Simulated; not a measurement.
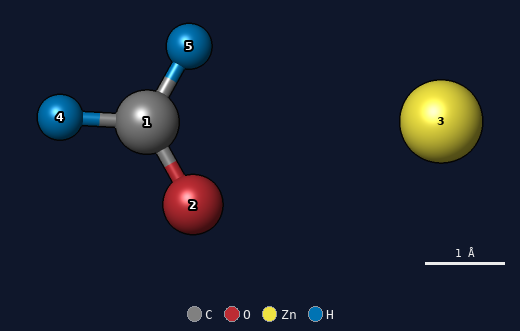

The starting structure (ball-and-stick view, seen on its broad side; atoms are numbered from 1 in the order of the input). Sticks mark near contacts. Bond lengths as drawn: C–H 1.11 Å and C–O 1.20 Å.

## CH2OZn: molecular dynamics

CH2OZn, computed with UKS BLYP/def2-SVP.

The geometry comes from this level: PBE0-D4/def2-TZVP. Figures and captions count atoms from 1; the log counts them from 0 in places.

## The input
```yaml
crystal:
  periodic: [false, false, false]
  atoms:
    - {symbol: C, position_ang: [-0.403264, 0.421953, -0.458864]}
    - {symbol: O, position_ang: [-0.922645, -0.515965, 0.071874]}
    - {symbol: Zn, position_ang: [1.673485, -1.741271, 1.782545]}
    - {symbol: H, position_ang: [-0.965564, 1.098369, -1.132181]}
    - {symbol: H, position_ang: [0.667888, 0.663416, -0.304773]}
basis:
  gaussian: {orbitals: def2-SVP}
magnetization: {spin_polarized: true, initial_magnetization: 0}
hamiltonian: {xc: {name: BLYP}}
md: {timestep: 2 fs, n_steps: 20, ensemble: nve, temperature: 300, initial_velocities: maxwell_boltzmann, seed: 468}
```

Hardware: 2 threads of Arm Neoverse V2, 23 GiB of memory available, shared host.

Command:
```bash
dft run in.yaml --threads 2 --pin off --events-out ev --progress --plain --max-ram 4352MiB
```

## Log
```
Functional definition: BLYP
  name "BLYP"
  cite "Becke, Phys. Rev. A 38, 3098 (1988) doi:10.1103/PhysRevA.38.3098"
  cite "Lee, Yang & Parr, Phys. Rev. B 37, 785 (1988) doi:10.1103/PhysRevB.37.785"
  parameter beta = 0.0042
  parameter a = 0.04918
  parameter b = 0.132
  parameter c = 0.2533
  parameter d = 0.349
  exchange = b88_x(beta = beta)
  correlation = lyp_c(a = a, b = b, c = c, d = d)
775 factors; their error is unknown
mean field evaluation 1: about -51481.9087 eV, gradient 6.8e1 eV
mean field evaluation 2: about -50934.2234 eV, gradient 1.6e2 eV
mean field evaluation 4: about -51515.6272 eV, gradient 5.6e1 eV
mean field evaluation 8: about -51527.5613 eV, gradient 3.7e-1 eV
mean field evaluation 16: about -51527.5258 eV, gradient 1.1e-3 eV
mean field -51527.52576194 eV, -1893.6016451400 hartree, gradient 2.2e-5 eV, S^2 0.000000; 0 other end points of the search recorded, 0 dependent functions left out
the calculation of the forces begins
reference -51527.52605180 eV, -1893.6016557922 hartree; 23, 23 occupied and 46, 46 virtual orbitals, 775 factors
md step     0: t =     0.00 fs  T =   300.0 K  F+E_penalty+E_count = -51527.52576194 eV  E_kin = 0.116334 eV  conserved = -51527.40942794 eV  (31 SCF iters)
these checks for a lower state are left out or cut short: starts, cluster_reference, orbital_swaps, neighbouring_geometries, increment
775 factors; their error is unknown
mean field -51527.44738165 eV, -1893.5987647175 hartree, gradient 9.8e-6 eV, S^2 0.000000; 0 other end points of the search recorded, 0 dependent functions left out
[... from here on the field's lines of each further geometry are left out, up to the last ...]
md step     1: t =     2.00 fs  T =   165.3 K  F+E_penalty+E_count = -51527.44738165 eV  E_kin = 0.064092 eV  conserved = -51527.38328972 eV  (30 SCF iters)
md step     2: t =     4.00 fs  T =   266.7 K  F+E_penalty+E_count = -51527.51424027 eV  E_kin = 0.103428 eV  conserved = -51527.41081266 eV  (30 SCF iters)
md step     3: t =     6.00 fs  T =   163.2 K  F+E_penalty+E_count = -51527.45926216 eV  E_kin = 0.063273 eV  conserved = -51527.39598896 eV  (31 SCF iters)
md step     4: t =     8.00 fs  T =    85.4 K  F+E_penalty+E_count = -51527.42213746 eV  E_kin = 0.033116 eV  conserved = -51527.38902121 eV  (31 SCF iters)
md step     5: t =    10.00 fs  T =   263.3 K  F+E_penalty+E_count = -51527.50628401 eV  E_kin = 0.102095 eV  conserved = -51527.40418938 eV  (30 SCF iters)
md step     6: t =    12.00 fs  T =   265.1 K  F+E_penalty+E_count = -51527.50615809 eV  E_kin = 0.102794 eV  conserved = -51527.40336370 eV  (30 SCF iters)
md step     7: t =    14.00 fs  T =   209.0 K  F+E_penalty+E_count = -51527.47128583 eV  E_kin = 0.081048 eV  conserved = -51527.39023770 eV  (30 SCF iters)
md step     8: t =    16.00 fs  T =   285.7 K  F+E_penalty+E_count = -51527.51906230 eV  E_kin = 0.110779 eV  conserved = -51527.40828366 eV  (30 SCF iters)
md step     9: t =    18.00 fs  T =   133.0 K  F+E_penalty+E_count = -51527.44341551 eV  E_kin = 0.051586 eV  conserved = -51527.39182934 eV  (30 SCF iters)
md step    10: t =    20.00 fs  T =   119.4 K  F+E_penalty+E_count = -51527.43801252 eV  E_kin = 0.046299 eV  conserved = -51527.39171401 eV  (32 SCF iters)
md step    11: t =    22.00 fs  T =   257.5 K  F+E_penalty+E_count = -51527.50712852 eV  E_kin = 0.099851 eV  conserved = -51527.40727796 eV  (30 SCF iters)
md step    12: t =    24.00 fs  T =   164.3 K  F+E_penalty+E_count = -51527.45669675 eV  E_kin = 0.063696 eV  conserved = -51527.39300101 eV  (30 SCF iters)
md step    13: t =    26.00 fs  T =   206.8 K  F+E_penalty+E_count = -51527.47806963 eV  E_kin = 0.080194 eV  conserved = -51527.39787562 eV  (30 SCF iters)
md step    14: t =    28.00 fs  T =   304.2 K  F+E_penalty+E_count = -51527.52446406 eV  E_kin = 0.117948 eV  conserved = -51527.40651601 eV  (30 SCF iters)
md step    15: t =    30.00 fs  T =   160.3 K  F+E_penalty+E_count = -51527.45391916 eV  E_kin = 0.062166 eV  conserved = -51527.39175318 eV  (30 SCF iters)
md step    16: t =    32.00 fs  T =   161.3 K  F+E_penalty+E_count = -51527.45778201 eV  E_kin = 0.062553 eV  conserved = -51527.39522880 eV  (30 SCF iters)
md step    17: t =    34.00 fs  T =   204.2 K  F+E_penalty+E_count = -51527.48689841 eV  E_kin = 0.079199 eV  conserved = -51527.40769904 eV  (30 SCF iters)
md step    18: t =    36.00 fs  T =    81.5 K  F+E_penalty+E_count = -51527.41571596 eV  E_kin = 0.031587 eV  conserved = -51527.38412853 eV  (30 SCF iters)
md step    19: t =    38.00 fs  T =   241.9 K  F+E_penalty+E_count = -51527.49968130 eV  E_kin = 0.093786 eV  conserved = -51527.40589492 eV  (31 SCF iters)
the calculation of the forces begins
reference -51527.52179780 eV, -1893.6014994603 hartree; 23, 23 occupied and 46, 46 virtual orbitals, 775 factors
775 factors; their error is unknown
mean field evaluation 160: about -51527.5588 eV, gradient 7.6e-2 eV
mean field -51527.52150543 eV, -1893.6014887159 hartree, gradient 2.1e-5 eV, S^2 0.000000; 1 other end points of the search recorded, 0 dependent functions left out
the calculation of the forces begins
reference -51527.52179780 eV, -1893.6014994603 hartree; 23, 23 occupied and 46, 46 virtual orbitals, 775 factors
md step    20: t =    40.00 fs  T =   301.5 K  F+E_penalty+E_count = -51527.52150543 eV  E_kin = 0.116906 eV  conserved = -51527.40459912 eV  (33 SCF iters)
```

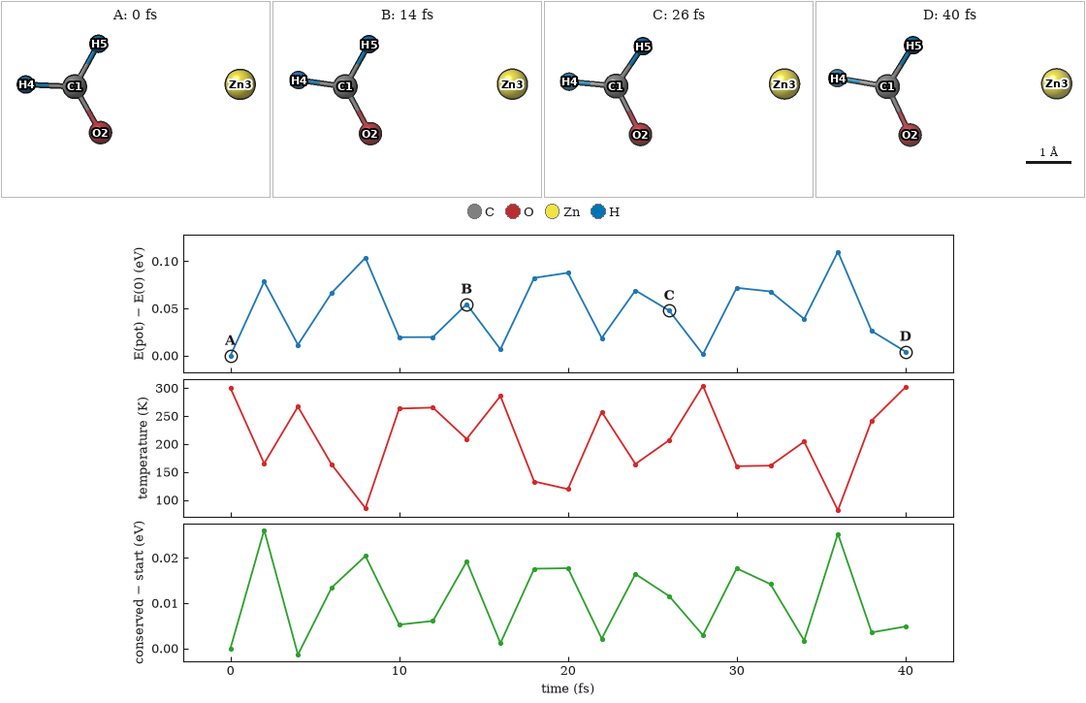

Frames of the molecular dynamics (ball-and-stick, seen on its broad side) above the curves, on which the letters mark them. The trajectory kept here has 21 frames over 40 fs. The temperature starts at 300 K, ranges from 81 to 304 K and averages 200 K over the second half. The potential energy ends 0.004 eV above its first value. The conserved quantity stays within 0.028 eV. After an unweighted best fit of the last frame on the first, the root-mean-square displacement is 0.16 Å.

```
Total energy: -51527.52179780 eV, -1893.6014994603 hartree
Atom 0 at    -0.425334     0.444825    -0.491972 Å, force    -0.142308     0.670165    -0.307071 eV/Å
Atom 1 at    -1.033460    -0.469235     0.021270 Å, force     0.165730     0.111589    -0.171918 eV/Å
Atom 2 at     1.703949    -1.758676     1.801926 Å, force    -0.012884     0.009434     0.001125 eV/Å
Atom 3 at    -0.838843     1.060946    -1.394840 Å, force     0.305290    -0.558734     0.655155 eV/Å
Atom 4 at     0.587082     0.815500    -0.101474 Å, force    -0.315829    -0.232454    -0.177290 eV/Å
Dipole moment:     0.151361     0.302594    -0.180469 e Å
```

## Trajectory as extended XYZ (Å, eV, eV/Å), 21 frames, from step=0 to step=20
```
5
Properties=species:S:1:pos:R:3:forces:R:3 step=0 time_fs=0.0 energy=-51527.52576 temperature=300.0
C    -0.4033    0.4220   -0.4589    0.2848   0.5264  -0.3000
O    -0.9226   -0.5160    0.0719   -0.6601  -1.2642   0.7279
Zn    1.6735   -1.7413    1.7825   -0.0214   0.0121  -0.0156
H    -0.9656    1.0984   -1.1322   -0.2598   0.4965  -0.4468
H     0.6679    0.6634   -0.3048    0.6565   0.2293   0.0345
5
Properties=species:S:1:pos:R:3:forces:R:3 step=1 time_fs=2.0 energy=-51527.44738 temperature=165.3
C    -0.3978    0.4261   -0.4641    0.4062  -0.8868   0.9822
O    -0.9330   -0.5143    0.0694   -0.0945  -0.8744   0.5477
Zn    1.6751   -1.7422    1.7836   -0.0267   0.0141  -0.0174
H    -0.9653    1.0498   -1.1030   -1.0205   1.6218  -1.5953
H     0.6610    0.6971   -0.2979    0.7356   0.1253   0.0828
5
Properties=species:S:1:pos:R:3:forces:R:3 step=2 time_fs=4.0 energy=-51527.51424 temperature=266.7
C    -0.3910    0.4275   -0.4662   -0.6247  -0.3050   0.4109
O    -0.9436   -0.5148    0.0682    0.5810  -0.1558   0.1782
Zn    1.6767   -1.7431    1.7846   -0.0249   0.0126  -0.0145
H    -1.0041    1.0633   -1.1348    0.0812   0.6160  -0.5592
H     0.6823    0.7355   -0.2879   -0.0125  -0.1678  -0.0153
5
Properties=species:S:1:pos:R:3:forces:R:3 step=3 time_fs=6.0 energy=-51527.45926 temperature=163.2
C    -0.3862    0.4278   -0.4670   -1.5493   0.3427  -0.2582
O    -0.9529   -0.5157    0.0674    1.1038   0.5501  -0.2057
Zn    1.6784   -1.7441    1.7856   -0.0204   0.0098  -0.0101
H    -1.0397    1.1004   -1.1881    1.1218  -0.4643   0.5740
H     0.7031    0.7675   -0.2785   -0.6558  -0.4383  -0.1000
5
Properties=species:S:1:pos:R:3:forces:R:3 step=4 time_fs=8.0 energy=-51527.42214 temperature=85.4
C    -0.3864    0.4293   -0.4686   -1.8143   0.4018  -0.3955
O    -0.9594   -0.5152    0.0662    1.2744   0.9032  -0.4155
Zn    1.6799   -1.7450    1.7866   -0.0183   0.0083  -0.0077
H    -1.0325    1.1197   -1.2193    1.2442  -0.7961   0.8888
H     0.6988    0.7827   -0.2728   -0.6860  -0.5172  -0.0700
5
Properties=species:S:1:pos:R:3:forces:R:3 step=5 time_fs=10.0 energy=-51527.50628 temperature=263.3
C    -0.3925    0.4321   -0.4715   -1.5173   0.0216  -0.1247
O    -0.9629   -0.5125    0.0639    1.0322   0.7930  -0.3889
Zn    1.6815   -1.7459    1.7876   -0.0201   0.0092  -0.0083
H    -0.9776    1.1086   -1.2166    0.5856  -0.4522   0.4274
H     0.6683    0.7781   -0.2699   -0.0804  -0.3716   0.0945
5
Properties=species:S:1:pos:R:3:forces:R:3 step=6 time_fs=12.0 energy=-51527.50616 temperature=265.1
C    -0.4034    0.4349   -0.4748   -0.4107  -0.8567   0.7978
O    -0.9639   -0.5080    0.0608    0.4531   0.3401  -0.1944
Zn    1.6831   -1.7468    1.7886   -0.0228   0.0115  -0.0103
H    -0.9002    1.0801   -1.1975   -0.7133   0.6321  -0.9000
H     0.6346    0.7593   -0.2634    0.6937  -0.1271   0.3068
5
Properties=species:S:1:pos:R:3:forces:R:3 step=7 time_fs=14.0 energy=-51527.47129 temperature=209.0
C    -0.4156    0.4350   -0.4756    0.8142  -0.7479   1.0216
O    -0.9638   -0.5026    0.0571   -0.2627  -0.2452   0.0654
Zn    1.6847   -1.7477    1.7895   -0.0217   0.0128  -0.0102
H    -0.8502    1.0758   -1.2128   -1.2157   0.9901  -1.3846
H     0.6275    0.7357   -0.2451    0.6859  -0.0098   0.3077
5
Properties=species:S:1:pos:R:3:forces:R:3 step=8 time_fs=16.0 energy=-51527.51906 temperature=285.7
C    -0.4252    0.4326   -0.4730    1.3532   0.9459  -0.4304
O    -0.9643   -0.4978    0.0536   -0.8694  -0.7414   0.2870
Zn    1.6862   -1.7486    1.7905   -0.0162   0.0124  -0.0077
H    -0.8467    1.1094   -1.2812   -0.4076  -0.2400   0.1149
H     0.6467    0.7116   -0.2150   -0.0600   0.0231   0.0361
5
Properties=species:S:1:pos:R:3:forces:R:3 step=9 time_fs=18.0 energy=-51527.44342 temperature=133.0
C    -0.4305    0.4333   -0.4718    1.5867   1.6563  -1.1960
O    -0.9669   -0.4948    0.0508   -1.1284  -0.8335   0.3003
Zn    1.6877   -1.7495    1.7915   -0.0125   0.0127  -0.0062
H    -0.8589    1.1339   -1.3452    0.1631  -0.9678   1.1485
H     0.6636    0.6885   -0.1835   -0.6089   0.1322  -0.2465
5
Properties=species:S:1:pos:R:3:forces:R:3 step=10 time_fs=20.0 energy=-51527.43801 temperature=119.4
C    -0.4307    0.4394   -0.4745    1.2173   1.0257  -0.9744
O    -0.9723   -0.4938    0.0487   -0.9751  -0.4450   0.0746
Zn    1.6893   -1.7504    1.7925   -0.0143   0.0150  -0.0076
H    -0.8647    1.1213   -1.3651    0.3144  -0.9236   1.2635
H     0.6572    0.6704   -0.1615   -0.5422   0.3279  -0.3561
5
Properties=species:S:1:pos:R:3:forces:R:3 step=11 time_fs=22.0 energy=-51527.50713 temperature=257.5
C    -0.4269    0.4487   -0.4803    0.4726  -0.5181   0.0477
O    -0.9800   -0.4939    0.0468   -0.5586   0.1427  -0.2221
Zn    1.6908   -1.7512    1.7934   -0.0208   0.0181  -0.0109
H    -0.8586    1.0733   -1.3367    0.0230  -0.1799   0.4229
H     0.6300    0.6648   -0.1531    0.0838   0.5371  -0.2376
5
Properties=species:S:1:pos:R:3:forces:R:3 step=12 time_fs=24.0 energy=-51527.45670 temperature=164.3
C    -0.4217    0.4563   -0.4859    0.0813  -2.3124   1.6757
O    -0.9890   -0.4936    0.0444   -0.0594   0.6122  -0.4105
Zn    1.6923   -1.7521    1.7944   -0.0267   0.0201  -0.0132
H    -0.8516    1.0185   -1.2922   -0.7018   1.0586  -1.2280
H     0.6060    0.6798   -0.1538    0.7066   0.6215  -0.0241
5
Properties=species:S:1:pos:R:3:forces:R:3 step=13 time_fs=26.0 energy=-51527.47807 temperature=206.8
C    -0.4161    0.4566   -0.4862   -0.3683  -2.2670   1.5755
O    -0.9982   -0.4918    0.0410    0.4038   0.8207  -0.4169
Zn    1.6938   -1.7529    1.7953   -0.0262   0.0185  -0.0114
H    -0.8714    1.0041   -1.2946   -0.5080   1.0116  -1.1389
H     0.6091    0.7186   -0.1555    0.4988   0.4162  -0.0083
5
Properties=species:S:1:pos:R:3:forces:R:3 step=14 time_fs=28.0 energy=-51527.52446 temperature=304.2
C    -0.4118    0.4495   -0.4814   -0.8830  -0.6281  -0.0245
O    -1.0064   -0.4881    0.0365    0.6924   0.7184  -0.2502
Zn    1.6953   -1.7538    1.7963   -0.0199   0.0135  -0.0058
H    -0.9107    1.0286   -1.3406    0.4981  -0.0629   0.4132
H     0.6312    0.7734   -0.1574   -0.2875  -0.0409  -0.1326
5
Properties=species:S:1:pos:R:3:forces:R:3 step=15 time_fs=30.0 energy=-51527.45392 temperature=160.3
C    -0.4103    0.4405   -0.4767   -0.8212   0.8067  -1.0327
O    -1.0130   -0.4827    0.0315    0.6771   0.2689   0.0709
Zn    1.6967   -1.7546    1.7972   -0.0136   0.0081  -0.0003
H    -0.9309    1.0505   -1.3708    0.9221  -0.6090   1.0929
H     0.6424    0.8266   -0.1644   -0.7644  -0.4748  -0.1308
5
Properties=species:S:1:pos:R:3:forces:R:3 step=16 time_fs=32.0 energy=-51527.45778 temperature=161.3
C    -0.4114    0.4340   -0.4753   -0.5420   1.6282  -1.3807
O    -1.0179   -0.4766    0.0266    0.4029  -0.4041   0.4695
Zn    1.6982   -1.7554    1.7982   -0.0114   0.0050   0.0024
H    -0.9158    1.0492   -1.3592    0.7224  -0.5685   0.8408
H     0.6243    0.8616   -0.1765   -0.5718  -0.6606   0.0681
5
Properties=species:S:1:pos:R:3:forces:R:3 step=17 time_fs=34.0 energy=-51527.48690 temperature=204.2
C    -0.4143    0.4327   -0.4783   -0.2375   1.3592  -0.8120
O    -1.0218   -0.4714    0.0229    0.0816  -0.9499   0.7456
Zn    1.6996   -1.7562    1.7991   -0.0137   0.0052   0.0018
H    -0.8731    1.0261   -1.3154   -0.0522   0.1041  -0.3451
H     0.5843    0.8713   -0.1859    0.2217  -0.5186   0.4098
5
Properties=species:S:1:pos:R:3:forces:R:3 step=18 time_fs=36.0 energy=-51527.41572 temperature=81.5
C    -0.4179    0.4358   -0.4840    0.0409   0.2531   0.4173
O    -1.0256   -0.4686    0.0209   -0.0751  -1.0192   0.7000
Zn    1.7011   -1.7571    1.8000   -0.0164   0.0069   0.0003
H    -0.8323    1.0070   -1.2848   -0.9102   0.9952  -1.7729
H     0.5528    0.8611   -0.1796    0.9607  -0.2360   0.6553
5
Properties=species:S:1:pos:R:3:forces:R:3 step=19 time_fs=38.0 energy=-51527.49968 temperature=241.9
C    -0.4215    0.4398   -0.4883   -0.1141   0.3489   0.1846
O    -1.0295   -0.4682    0.0207   -0.0140  -0.5816   0.3375
Zn    1.7025   -1.7579    1.8010   -0.0153   0.0079   0.0005
H    -0.8265    1.0261   -1.3221   -0.4774   0.4149  -0.9267
H     0.5580    0.8420   -0.1483    0.6208  -0.1901   0.4040
5
Properties=species:S:1:pos:R:3:forces:R:3 step=20 time_fs=40.0 energy=-51527.52150 temperature=301.5
C    -0.4253    0.4448   -0.4920   -0.1423   0.6702  -0.3071
O    -1.0335   -0.4692    0.0213    0.1657   0.1116  -0.1719
Zn    1.7039   -1.7587    1.8019   -0.0129   0.0094   0.0011
H    -0.8388    1.0609   -1.3948    0.3053  -0.5587   0.6552
H     0.5871    0.8155   -0.1015   -0.3158  -0.2325  -0.1773
```

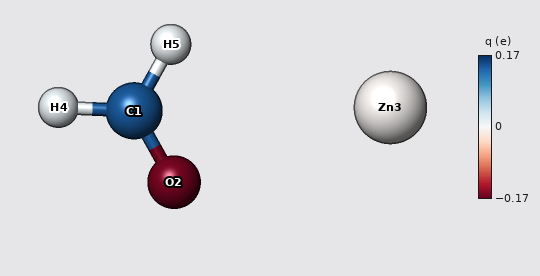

Mulliken charges, as the colour of each atom (ball-and-stick view, seen on its broad side; atoms are numbered from 1 in the order of the input). By element: C +0.14, O −0.16, Zn 0.00 and H +0.01 e.

## Results in brief

- outcome: finished
- mean temperature over the second half: 200 K
- trajectory: 20 steps, 40 fs
- ensemble: nve
- temperature in the input: 300 K
- time step: 2 fs
- potential energy (last step): −51527.5218 eV
- SCF solution under orbital rotations (last step): stable
- largest force (length of the vector) (last step): 0.914 eV/Å
- dipole moment (last step): 1.84 D
- wall time: 25 s (CPU time 47 s)
- peak memory: 0.12 GiB

## Notes

So short a trajectory is not equilibrated.
